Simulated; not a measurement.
# BAs: what strain does to the gap

BAs in the cubic space group F4̄3m; a = 4.809 Å. The plane perpendicular to [111] was stretched or squeezed and the cell left free along [111], as in a thin film on a substrate; bands by Quantum ESPRESSO with PBE. The gap is that between the band edges, searched over the whole zone.

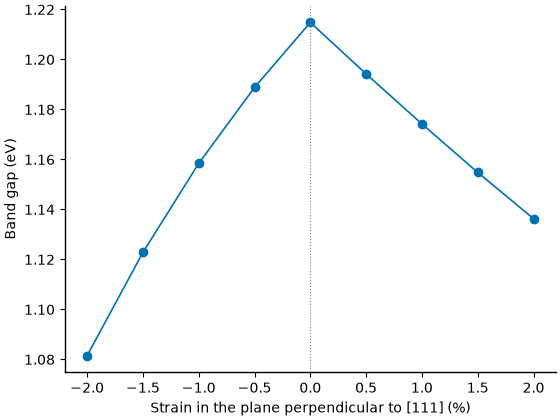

Strain of either sign narrows the gap from its 1.21 eV at rest: compression by 52 meV per percent, stretching by 41 meV per percent, taken from the steps next to rest. The kink at zero comes from the cubic symmetry: levels that coincide at rest part under strain, and one of them always moves into the gap. The gap itself is probably too small, as PBE gaps mostly are. The runs have no spin–orbit coupling.

Unless a measurement is named, the values are calculated.

Measured cost of this study's runs, whether or not they are used above (Quantum ESPRESSO's pw.x, PBE, BAs, 2 atoms, cutoff 84 Ry), all on 4 MPI ranks of Intel Xeon Platinum 8375C at 2.90GHz (Ice Lake), shared host:

| run | k-mesh | dense mesh | runs | wall time |
| --- | --- | --- | --- | --- |
| SCF | 6×6×6 | – | 1 | 3.4 s |
| cell relaxation | 8×8×8 | – | 1 | 19 s |
| SCF | 8×8×8 | – | 2 | 5.7 to 7.2 s each |
| relaxation of atoms | 8×8×8 | – | 18 | 9.1 to 26 s each |
| states at fixed density | 10×10×10 | 10×10×10 | 1 | 10 s |
| bands at fixed density | – | – | 32 | 2.8 to 22 s each |
| states at fixed density | 12×12×12 | 12×12×12 | 8 | 15 to 18 s each |

Each time is that of one step. Some steps read the files of earlier runs, which need not all be listed here.

[This study's Quantum ESPRESSO runs used version 7.5.]
